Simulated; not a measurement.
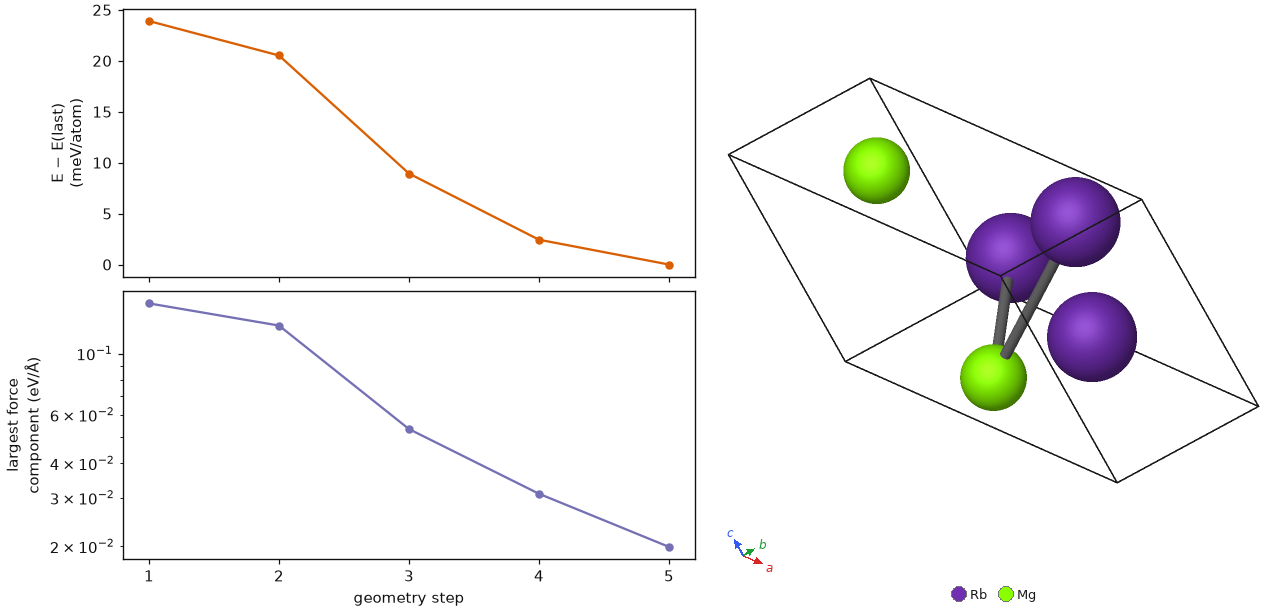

Beside the plot: the structure at the start.

History of a geometry optimisation. Only the atoms move.

```
crystal:
  lattice:
    - [-2.517592, 7.282531, 3.711235]
    - [2.517592, -7.282531, 3.711235]
    - [2.517592, 7.282531, -3.711235]
  atoms:
    - { symbol: Rb, position: [0.240516, 0.949149, 0.291367] }
    - { symbol: Rb, position: [0.909617, 0.409617, 0.5] }
    - { symbol: Rb, position: [0.657782, 0.949149, 0.708633] }
    - { symbol: Mg, position: [0.358756, 0.358756, 0.0] }
basis:
  ecutwfc: 420
kpoints:
  mp_grid: { grid: [1, 1, 1] }
hamiltonian:
  xc: pbe
scf:
  occupations: { method: gaussian, width: 0.1 }
  lower_state_search: "off"
  max_iter: 300
output:
  forces: true
  stress: true
  eigenvalues: true
relax:
  adjacent_minimum: "off"
  f_tol: 0.003
  max_steps: 5
magnetization:
  spin_polarized: true
```

Launched with:
```bash
dft run input.yaml --threads 1 --pin off --max-ram 1331MiB --backend cpu --events-out ev --progress --plain --runs-dir out
```

Q: How did the optimisation end?

A: It had not finished: it stopped at geometry 5. The energy fell by about 24 meV/atom from the first step to the last. The largest force component goes from about 0.15 eV/Å at the start to 0.02 eV/Å at the end.

The PBE relaxation behind this (4 atoms in its input) lasted 13 s of wall time on one thread (processor not recorded). The program was a development build.
